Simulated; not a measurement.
## hypothetical GdCd2Si2: which magnetic order is lowest

Does hypothetical GdCd2Si2 prefer parallel or opposed moments?

Main program and level: unnamed code; PBEsol with U = 7.8 eV on Gd f; plane-wave spin-polarised DFT, collinear, default PAW files, relaxation of atoms and cell.

## (1) Set-up

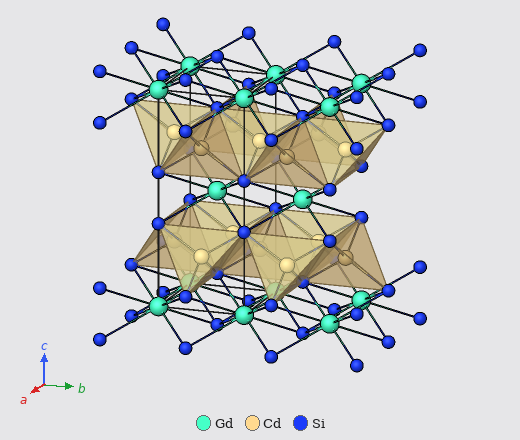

The cell as given, slightly off an axis (gadolinium teal, cadmium orange, silicon blue). 1×2×1 cells are drawn. This picture shows the conventional cell, with its axes. Some periodic images of atoms are drawn too.

Coordinates:

```cif
data_structure
_symmetry_space_group_name_H-M 'P 1'
_symmetry_Int_Tables_number 1
_cell_length_a 6.2429
_cell_length_b 6.2429
_cell_length_c 6.2429
_cell_angle_alpha 138.840
_cell_angle_beta 138.840
_cell_angle_gamma 59.619
_cell_volume 104.34
loop_
_atom_site_label
_atom_site_type_symbol
_atom_site_fract_x
_atom_site_fract_y
_atom_site_fract_z
_atom_site_occupancy
Gd1 Gd 0.00000 0.00000 0.00000 1
Cd2 Cd 0.25000 0.75000 0.50000 1
Cd3 Cd 0.75000 0.25000 0.50000 1
Si4 Si 0.61866 0.61866 0.00000 1
Si5 Si 0.38134 0.38134 0.00000 1
```

## (2) A first, coarse relaxation

Lattice and positions are set free, within the symmetry that the program keeps.

File input.yaml:

```yaml
crystal:
  lattice:
    - [-2.19447, 2.19447, 5.416848]
    - [2.19447, -2.19447, 5.416848]
    - [2.19447, 2.19447, -5.416848]
  atoms:
    - { symbol: Gd, position: [0.0, 0.0, 0.0], spin: 7.0 }
    - { symbol: Cd, position: [0.25, 0.75, 0.5] }
    - { symbol: Cd, position: [0.75, 0.25, 0.5] }
    - { symbol: Si, position: [0.61866134, 0.61866134, 0.0] }
    - { symbol: Si, position: [0.38133866, 0.38133866, 0.0] }
magnetization:
  spin_polarized: true
kpoints:
  mp_grid: { grid: [8, 8, 8] }
hamiltonian:
  xc: pbesol
  hubbard: { sites: [{ species: Gd, l: f, u_eff: 7.8 }] }
scf:
  occupations: { method: fermi_dirac, width: 0.15 }
  lower_state_search: "off"
relax:
  adjacent_minimum: "off"
  f_tol: 0.05
  max_steps: 40
  cell: { stress_tol: 0.5 }
```

Started as:

```
> dft run input.yaml --threads 2 --pin off --max-ram 5120MiB --backend cpu --events-out ev --progress --plain --runs-dir out
```

Numbers of over 12 decimals in the logs are rounded to 6 here.

The log of the run:

```text
basis.fft_grid_basis auto: the FFT boxes are laid along the combinations [[1, 0, 1], [0, 1, 1], [0, 0, 1]] of the cell's own vectors, 4.389, 4.389 and 6.243 Å long. The dense box has 30×30×45 points. Along the cell's own vectors, as sized, it would have 45×45×45, 2.25 times as many. Of the 16 symmetry operations that the crystal satisfies within crystal.symmetry.tolerance (time reversal apart; of a slab, those that k [...]
Gd: projections on atomic orbitals take those of the free atom [Kr 4d10] 4f7 5s2 5p6 5d1 6s2, of charge +0.00 (hamiltonian.pseudopotentials.projection_atoms); the dataset's partial waves leave at most 2.5e-4 of an orbital's norm unspanned inside its sphere
Cd: projections on atomic orbitals take those of the free atom [Ar 3d10] 4s2 4p6 4d10 5s2, of charge +0.00 (hamiltonian.pseudopotentials.projection_atoms); the dataset's partial waves leave at most 1.3e-5 of an orbital's norm unspanned inside its sphere
Si: projections on atomic orbitals take those of the free atom [Ne] 3s2 3p2, of charge +0.00 (hamiltonian.pseudopotentials.projection_atoms); the dataset's partial waves leave at most 6.1e-8 of an orbital's norm unspanned inside its sphere
band count auto-derived: 45, from the close of a first SCF at 44 (N_el = 66.0; filled up to band 33; 44 by the electrons, moments and atoms)
Engine: dft, aarch64-unknown-linux-gnu
Pseudopotentials: kind: paw
Pseudopotential: Gd, paw, valence charge 18, recommended cutoff 420 eV (normal), Gd.paw
Pseudopotential: Cd, paw, valence charge 20, recommended cutoff 420 eV (normal), Cd.paw
Pseudopotential: Si, paw, valence charge 4, recommended cutoff 420 eV (normal), Si.paw
Functional definition: PBEsol
  exchange = pbesol_x
  correlation = pbesol_c
Crystal: 5 atoms, lattice volume = 104.344 Å³
Basis set: ecut = 420 eV, 2067 PW (Γ), FFT grids on a1+a3, a2+a3, a3, exchange–correlation on 60×60×90 points (8 copies of the dense FFT grid, shifted against one another)
Bands: 44, of which v1, the nominal top of the filled ones, is band 33 counted from 1 (32 counted from 0)
Symmetry: 16 space group operations
Space group: I4/mmm (ITA 139), of the structure as read, at distance tolerance 4.7e-5 Å
Magnetic group: BNS 139.531 (UNI 1191), of the structure as read, at distance tolerance 4.7e-5 Å
k-points: 59 of 512
Non-local potential: Gd, projectors of the file, l = 0: 3, l = 1: 2, l = 2: 2, l = 3: 3
Non-local potential: Cd, projectors of the file, l = 0: 3, l = 1: 2, l = 2: 2, l = 3: 1
Non-local potential: Si, projectors of the file, l = 0: 2, l = 1: 2, l = 2: 2
PAW form: soft (Blöchl's): semilocal exchange-correlation on the pseudo side does not see the compensation charge
PAW frozen core: Gd, regenerated for the run's functional, and the local potential with it (the file was generated under x = pbe(κ = 0.804, μ = 0.219515), c = pbe(β = 0.066725))
PAW frozen core: Cd, regenerated for the run's functional, and the local potential with it (the file was generated under x = pbe(κ = 0.804, μ = 0.219515), c = pbe(β = 0.066725))
PAW frozen core: Si, regenerated for the run's functional, and the local potential with it (the file was generated under x = pbe(κ = 0.804, μ = 0.219515), c = pbe(β = 0.066725))
PAW one-centre angular grid: Gd, 590 points (default); XC on 64 Gauss nodes
PAW one-centre angular grid: Cd, 590 points (default); XC on 64 Gauss nodes
PAW one-centre angular grid: Si, 110 points (default); XC on 64 Gauss nodes
Initial density: superposition of atomic densities (chi_scale 0.1, normalization cell, long waves kept (reshape's long-wave potential 0.00 eV rms))
Starting moments: Σ|m| = 7 μB on 1 of 5 sites
Initial wavefunctions: pseudopotential atomic-orbital guess
Functional: x = pbesol(κ = 0.804, μ = 0.123457), c = pbesol(β = 0.046)
[...]
relax step   4: F+E_penalty+E_count = -26840.23197166 eV  Δ(F+E_penalty+E_count) = +1.937e-3 eV  max|allowed force component| = 6.785e-2 eV/Å  Δτ_max = 0.0121 Å  P = -1.277 GPa  Ω = 102.589 Å³  energy of the carried Pulay correction = +4.202e-4 eV  (8 SCF iters, dr2 threshold 5.00e-7 eV, rejected (line search))
[...]
relax step   6: F+E_penalty+E_count = -26840.24041513 eV  Δ(F+E_penalty+E_count) = -1.241e-3 eV  max|allowed force component| = 1.597e-2 eV/Å  Δτ_max = 0.0000 Å  P = +0.072 GPa  Ω = 100.905 Å³  stress off target by 1.10e-1 GPa  SCF on the basis re-selected at this cell (its energy is not comparable with the rows above)  (5 SCF iters)
basis re-selected at this cell: Δ(F+E_penalty+E_count) = -1.241e-3 eV, ΔP = +0.031 GPa vs the last step (what re-selecting the basis moved, of the pressure what is left beyond the Pulay correction that the steps carried, after the strain that the cell walked since its last selection, with what the two solves' SCF thresholds leave and, on support functions, any second-order correction that the steps lacked; it is no m [...]
SCF converged after 5 iterations
Magnetization: 7.1184 μB (36.5592 up, 29.4408 down)
Absolute magnetization: 7.3059 μB (∫|ρ↑−ρ↓|, with the PAW one-centre terms)
Spin contamination: 0.0874 ħ² per cell (⟨S²⟩ above its minimum at these occupations)
Per-site moments (μB) at R_I (Å): [(7.101591, 1.298177), (-0.0085527, 1.127756), (-0.0085527, 1.127756), (-0.017061, 0.956919), (-0.017061, 0.956919)]
Free energy (F): -26840.240415 eV
Harris-Foulkes:  -26840.240415 eV  (|F-HF|=3.93e-10)
Internal energy: -26840.120333 eV  (E = F + TS)
E sigma→0 (E₀):  -26840.180374 eV
Entropy (-TS):   -0.120083 eV (-24.017 meV/atom)
Fermi energy:    13.504572 eV
--- Per-component energies (eV) ---
  E_band       = -834.145460
  E_kinetic    = 1495.952192
  E_local      = -9371.466584  (includes V_loc(G=0)·N_el)
  E_nonlocal   = 409.796513
  E_hartree    = 4316.107191
  E_xc         = -696.151049
  E_vxc        = -793.716542  (∫ρ·V_xc dr)
  E_hubbard    = 0.074411  (on-site DFT+U / exact-exchange correction)
  E_vhub       = -27.203348  (the Hubbard potential's part of the band-sum identity)
  E_paw        = -15365.855181  (= ΣΔE_a)
  E_vpaw       = -1179.724761  (= ΣTr[D̂ρ^β])
  E_aug_tail   = 0.000038  (compensation charges beyond the density's cutoff)
  E_ewald      = -7629.986077
  E_core_change = 1.408212  (= ΣΔE_core)
  E_smearing   = -0.120083  (= −TS)
  E_closure    = -0.000000  (closes the sum)
  Σ components = -26840.240415   (vs F -26840.240415, Δ=0.00e0)
--- Forces (eV/Å), atoms counted from 1 ---
  atom   1  Gd    -0.00000000     0.00000000    -0.00000000
  atom   2  Cd     0.00000000    -0.00000000     0.00000000
  atom   3  Cd     0.00000000     0.00000000     0.00000000
  atom   4  Si     0.00000000     0.00000000    -0.01596526
  atom   5  Si     0.00000000     0.00000000     0.01596526
  max |Σ_I F_I| component: 1.99e-17 eV/Å
--- Stress (GPa, compression-positive) ---
        0.052999      -0.000000       0.000000
       -0.000000       0.052999      -0.000000
        0.000000       0.000000       0.110112
  P = ⅓ Tr σ = 0.0720 GPa (0.720 kbar)
--- Band table (eV; the first three rows and the last of 118) ---
  k-point 0 ↑: bands = [... 29 lower, 5.2592, 6.8567, 7.0332, 11.6325, 11.6325, 12.1891, 12.9544, 12.9544, ... 8 higher]
  k-point 1 ↑: bands = [... 29 lower, 5.0508, 7.0296, 7.1783, 10.8814, 11.4159, 11.4875, 11.6290, 14.0944, ... 8 higher]
  k-point 2 ↑: bands = [... 29 lower, 4.7001, 7.3340, 7.4064, 9.9095, 10.6648, 10.6939, 10.9908, 14.6514, ... 8 higher]
  k-point 58 ↓: bands = [... 29 lower, 14.0718, 14.0718, 14.7371, 15.8300, 15.9479, 15.9479, 16.4011, 16.9199, ... 8 higher]
Occupation matrices written to <dir>
--- Relaxed structure (5 steps of the walk, 4 accepted, 1 SCFs on fresh bases) ---
  F+E_penalty+E_count = -26840.24041513 eV   max|allowed force component| = 1.597e-2 eV/Å   (the final SCF, on the basis selected at the relaxed cell)
  cell:  # Å, volume = 100.9047 Å³
    - [-2.068676, 2.068676, 5.894763]
    - [2.068676, -2.068676, 5.894763]
    - [2.068676, 2.068676, -5.894763]
  atoms:
    - { symbol: Gd, position: [-1.7933771568761245e-18, -1.7933771568761245e-18, 0] }
    - { symbol: Cd, position: [0.25, 0.75, 0.5] }
    - { symbol: Cd, position: [0.75, 0.25, 0.5] }
    - { symbol: Si, position: [0.598384, 0.598384, 0] }
    - { symbol: Si, position: [0.401616, 0.401616, 0] }
```

Wall time 96 s (2 threads of Arm Neoverse V2, shared host); peak memory 0.87 GiB; 3.1 min of CPU time.

The steps of the relaxation:

```csv
step,energy less that of the first step (eV),largest force component (eV/Å),pressure (GPa),volume (Å³)
1,0.0000,2.0519,-0.73,104.34
2,-0.5556,0.0341,0.73,100.20
3,-0.6281,0.2178,0.97,99.84
4,-0.6262,0.0678,-1.28,102.59
5,-0.6334,0.0156,0.04,100.90
6*,-0.6347,0.0160,0.07,100.90
```

Relaxation steps marked * repeat the geometry before them on a plane-wave basis chosen anew for their cell, so energy and pressure can jump there. Relaxation step 4 was tried and not accepted.

Forces are held to the 16 operations that the run works with; a distortion that breaks them can't arise in this run.

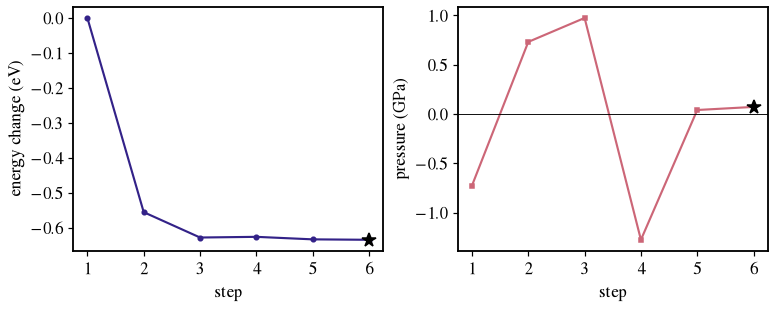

Energy and pressure along the relaxation. Stars mark steps on a basis chosen anew.

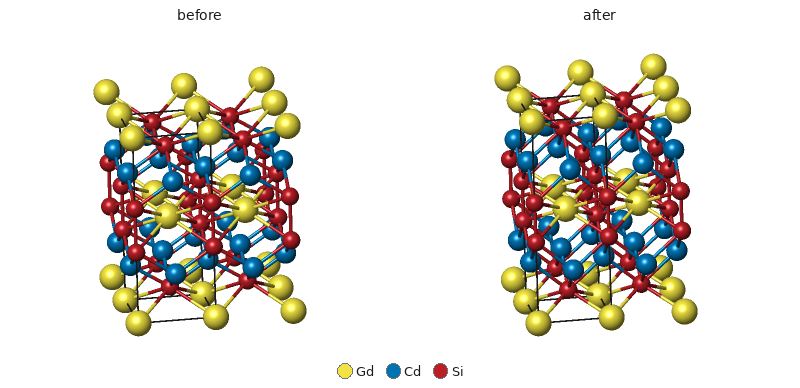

The structure before and after the relaxation, drawn at the same scale.

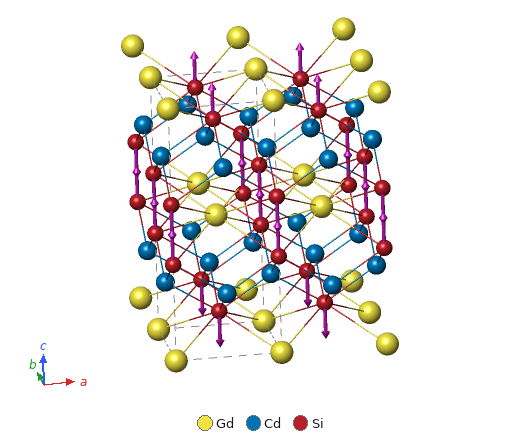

Displacements in the relaxation, exaggerated, measured against the changing cell; the longest in the cell stands for 0.24 Å. 2×2×1 conventional cells are drawn. Some periodic images of atoms are drawn too.

```csv
"conventional cell, symmetrised",before,after,change
a (Å),4.389,4.137,-5.7 %
b (Å),4.389,4.137,-5.7 %
c (Å),10.834,11.790,+8.8 %
volume (Å³/atom),20.87,20.18,-3.3 %
```

The atoms that moved most (Å, as changes of fractional coordinates times the final cell):

```csv
atom,dx,dy,dz,length
Si4,0.000,0.000,-0.239,0.239
Si5,0.000,0.000,0.239,0.239
```

The relaxed structure:

```xyz
5
Lattice="-2.0687 2.0687 5.8948 2.0687 -2.0687 5.8948 2.0687 2.0687 -5.8948" Properties=species:S:1:pos:R:3 pbc="T T T"
Gd    0.0000    0.0000    0.0000
Cd    2.0687    0.0000    2.9474
Cd    0.0000    2.0687    2.9474
Si    0.0000    0.0000    7.0547
Si    0.0000    0.0000    4.7349
```

The relaxation ends with a largest force component of 0.016 eV/Å and a pressure of 0.07 GPa.

## (3) Relaxing the structure

This relaxation starts from the cell in which the run before ended, with a plane-wave basis chosen for that cell.

input.yaml, the sections that differ from step 2:

```yaml
crystal:
  lattice:
    - [-2.06867575, 2.06867575, 5.89476327]
    - [2.06867575, -2.06867575, 5.89476327]
    - [2.06867575, 2.06867575, -5.89476327]
  atoms:
    - { symbol: Gd, position: [0.0, 0.0, 0.0], spin: 7.0 }
    - { symbol: Cd, position: [0.25, 0.75, 0.5] }
    - { symbol: Cd, position: [0.75, 0.25, 0.5] }
    - { symbol: Si, position: [0.59838406, 0.59838406, 0.0] }
    - { symbol: Si, position: [0.40161594, 0.40161594, 0.0] }
kpoints:
  mp_grid: { grid: [12, 12, 12] }
relax:
  adjacent_minimum: "off"
  f_tol: 0.01
  max_steps: 60
  cell: {}
# magnetization, hamiltonian, scf: as in step 2
```

The log of the run:

```text
[...]
Crystal: 5 atoms, lattice volume = 100.905 Å³
Basis set: ecut = 420 eV, 1943 PW (Γ), FFT grids on a1+a3, a2+a3, a3, exchange–correlation on 60×60×90 points (8 copies of the dense FFT grid, shifted against one another)
Bands: 44, of which v1, the nominal top of the filled ones, is band 33 counted from 1 (32 counted from 0)
Symmetry: 16 space group operations
[...]
k-points: 163 of 1728
[...]
Starting moments: Σ|m| = 7 μB on 1 of 5 sites
[...]
SCF iter   1: F=—  HF=-26841.743978 eV  |F-HF|=—  |Δ(HF+E_count)|=         —  Δρ=1.73e-1 (↑1.47e-1 ↓1.73e-1)  dr2=2.01e1  dr2_m=2.21e1  M=7.631 μB ∫|m|=7.864 μB  β_m=1.00  ethr=3.10e-3  ⟨swp⟩=5.9  Hψ=52475  notcnv=0
[...]
SCF iter  14: F=-26840.234572 eV  HF=-26840.234572 eV  |F-HF|=2.09e-8  |Δ(HF+E_count)|=   3.81e-8  Δρ=2.41e-6 (↑2.41e-6 ↓2.41e-6)  dr2=2.54e-8  dr2_m=6.57e-11  M=7.129 μB ∫|m|=7.307 μB  ethr=1.52e-10  ⟨swp⟩=4.0  Hψ=45518  notcnv=0
SCF 1, on 44 bands, converged in 14 iterations: F = -26840.234572 eV; the run's SCF on all bands comes behind
[...]
Bands: 45, of which v1, the nominal top of the filled ones, is band 33 counted from 1 (32 counted from 0)
[...]
SCF iter   1: F=—  HF=-26840.234572 eV  |F-HF|=—  |Δ(HF+E_count)|=         —  Δρ=2.45e-6 (↑2.42e-6 ↓2.45e-6)  dr2=2.36e-8  dr2_m=7.31e-11  M=7.129 μB ∫|m|=7.307 μB  β_m=0.30  ethr=1.08e-7  ⟨swp⟩=3.3  Hψ=97534  notcnv=0
eigensolver tolerance schedule: the retry pair's looser diagonalisation over-reported the residual by 3030.04 of it (diagonalisation noise at 0.12 of the residual, at the tolerance the schedule requests for it); recorded, not acted on — ethr = c·dr2/N_el stays at c = 1.0e-1
[...]
SCF iter   2: F=-26840.234572 eV  HF=-26840.234572 eV  |F-HF|=8.81e-9  |Δ(HF+E_count)|=   3.77e-8  Δρ=1.43e-6 (↑1.40e-6 ↓1.43e-6)  dr2=1.34e-8  dr2_m=6.83e-11  M=7.129 μB ∫|m|=7.307 μB  ethr=3.57e-11  ⟨swp⟩=4.3  Hψ=48419  notcnv=0
SCF 2 converged in 2 iterations: F = -26840.234572 eV  dr2 = 1.34e-8
relax step   1: F+E_penalty+E_count = -26840.23457167 eV  Δ(F+E_penalty+E_count) = +0.000e0 eV  max|allowed force component| = 3.319e-2 eV/Å  Δτ_max = 0.0000 Å  P = +0.045 GPa  Ω = 100.905 Å³  (16 SCF iters, dr2 threshold 1.00e-7 eV, accepted)
[...]
relax step   2: F+E_penalty+E_count = -26840.23507528 eV  Δ(F+E_penalty+E_count) = -5.036e-4 eV  max|allowed force component| = 7.127e-3 eV/Å  Δτ_max = 0.0038 Å  P = +0.048 GPa  Ω = 100.918 Å³  energy of the carried Pulay correction = -3.570e-6 eV  (5 SCF iters, dr2 threshold 1.57e-7 eV, accepted)
[...]
relax step   4: F+E_penalty+E_count = -26840.23509141 eV  Δ(F+E_penalty+E_count) = -3.013e-5 eV  max|allowed force component| = 9.119e-4 eV/Å  Δτ_max = 0.0002 Å  P = +0.005 GPa  Ω = 100.978 Å³  energy of the carried Pulay correction = -1.908e-5 eV  (6 SCF iters, dr2 threshold 8.76e-9 eV, accepted)
[...]
relax step   5: F+E_penalty+E_count = -26840.23511328 eV  Δ(F+E_penalty+E_count) = -2.188e-5 eV  max|allowed force component| = 8.814e-4 eV/Å  Δτ_max = 0.0000 Å  P = +0.005 GPa  Ω = 100.978 Å³  stress off target by 5.46e-3 GPa  SCF on the basis re-selected at this cell (its energy is not comparable with the rows above)  (5 SCF iters)
[...]
SCF converged after 5 iterations
Magnetization: 7.1271 μB (36.5635 up, 29.4365 down)
Absolute magnetization: 7.3078 μB (∫|ρ↑−ρ↓|, with the PAW one-centre terms)
[...]
Per-site moments (μB) at R_I (Å): [(7.103244, 1.296272), (-0.00833464, 1.129987), (-0.00833464, 1.129987), (-0.016455, 0.956753), (-0.016455, 0.956753)]
Free energy (F): -26840.235113 eV
[...]
Internal energy: -26840.109280 eV  (E = F + TS)
E sigma→0 (E₀):  -26840.172197 eV
Entropy (-TS):   -0.125833 eV (-25.167 meV/atom)
Fermi energy:    13.507697 eV
[...]
--- Forces (eV/Å), atoms counted from 1 ---
  atom   1  Gd    -0.00000000    -0.00000000     0.00000000
  atom   2  Cd    -0.00000000     0.00000000     0.00000000
  atom   3  Cd    -0.00000000     0.00000000     0.00000000
  atom   4  Si     0.00000000    -0.00000000     0.00088137
  atom   5  Si     0.00000000    -0.00000000    -0.00088137
  max |Σ_I F_I| component: 3.90e-17 eV/Å
--- Stress (GPa, compression-positive) ---
        0.005460      -0.000000      -0.000000
       -0.000000       0.005460      -0.000000
        0.000000       0.000000       0.003267
  P = ⅓ Tr σ = 0.0047 GPa (0.047 kbar)
--- Band table (eV; the first three rows and the last of 326) ---
  k-point 0 ↑: bands = [... 29 lower, 5.2526, 6.8190, 6.9931, 11.6468, 11.6468, 12.1795, 12.9465, 12.9465, ... 8 higher]
  k-point 1 ↑: bands = [... 29 lower, 5.1542, 6.9043, 7.0637, 11.2495, 11.5851, 11.7043, 12.1635, 13.5901, ... 8 higher]
  k-point 2 ↑: bands = [... 29 lower, 4.9100, 7.1020, 7.2300, 10.5352, 11.1335, 11.1486, 11.3620, 14.6203, ... 8 higher]
  k-point 162 ↓: bands = [... 29 lower, 14.0512, 14.0512, 14.7572, 15.8337, 15.9322, 15.9322, 16.3987, 16.9393, ... 8 higher]
Occupation matrices written to <dir>
--- Relaxed structure (4 steps of the walk, 4 accepted, 1 SCFs on fresh bases) ---
[...]
cell:  # Å, volume = 100.9784 Å³
    - [-2.065220, 2.065220, 5.918833]
    - [2.065220, -2.065220, 5.918833]
    - [2.065220, 2.065220, -5.918833]
  atoms:
    - { symbol: Gd, position: [0, 0, 0] }
    - { symbol: Cd, position: [0.25, 0.750000, 0.500000] }
    - { symbol: Cd, position: [0.750000, 0.25, 0.500000] }
    - { symbol: Si, position: [0.597967, 0.597967, 0] }
    - { symbol: Si, position: [0.402033, 0.402033, 0] }
```

The job ended after 3.3 min (2 threads; peak memory 1.6 GiB).

The steps of the relaxation:

```csv
step,energy less that of the first step (eV),largest force component (eV/Å),pressure (GPa),volume (Å³)
1,0.0000,0.0332,0.05,100.90
2,-0.0005,0.0071,0.05,100.92
3,-0.0005,0.0055,-0.05,101.05
4,-0.0005,0.0009,0.00,100.98
5*,-0.0005,0.0009,0.00,100.98
```

Relaxation steps marked * repeat the geometry before them on a plane-wave basis chosen anew for their cell, so energy and pressure can jump there.

The run keeps the 16 symmetry operations that it works with, so distortions that break them were not tested.

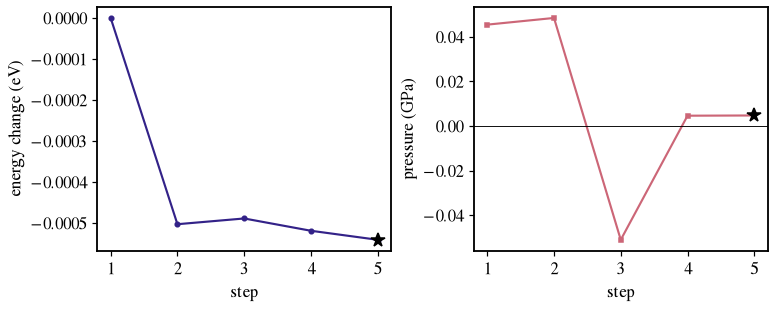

Energy and pressure along the relaxation. Stars mark steps on a basis chosen anew.

```csv
"conventional cell, symmetrised",before,after,change
a (Å),4.137,4.130,-0.2 %
b (Å),4.137,4.130,-0.2 %
c (Å),11.790,11.838,+0.4 %
volume (Å³/atom),20.18,20.20,+0.1 %
```

The relaxed structure:

```cif
data_structure
_symmetry_space_group_name_H-M 'P 1'
_symmetry_Int_Tables_number 1
_cell_length_a 6.6002
_cell_length_b 6.6002
_cell_length_c 6.6002
_cell_angle_alpha 143.532
_cell_angle_beta 143.532
_cell_angle_gamma 52.528
_cell_volume 100.98
loop_
_atom_site_label
_atom_site_type_symbol
_atom_site_fract_x
_atom_site_fract_y
_atom_site_fract_z
_atom_site_occupancy
Gd1 Gd 0.00000 0.00000 0.00000 1
Cd2 Cd 0.25000 0.75000 0.50000 1
Cd3 Cd 0.75000 0.25000 0.50000 1
Si4 Si 0.59797 0.59797 0.00000 1
Si5 Si 0.40203 0.40203 0.00000 1
```

The cell grew by 0.1 % in volume.

(Continued in part 2 of 2.)

[Logs and program files are shortened in this print: banners, set-up blocks, solver, clock and traceback lines can be left out without a mark of their own.]

[Logs are printed without paths, hosts, clocks, repeated set-up lines and the standing remarks that a program may print on its own settings, such as how far it seeks lower states.]

[Hosts, paths, dates, database ids (printed as entryN), source tags and the programs' standing remarks are cut or masked in the printed files.]

[Where a cell is said to come from a database of computed structures, the database is the Materials Project.]
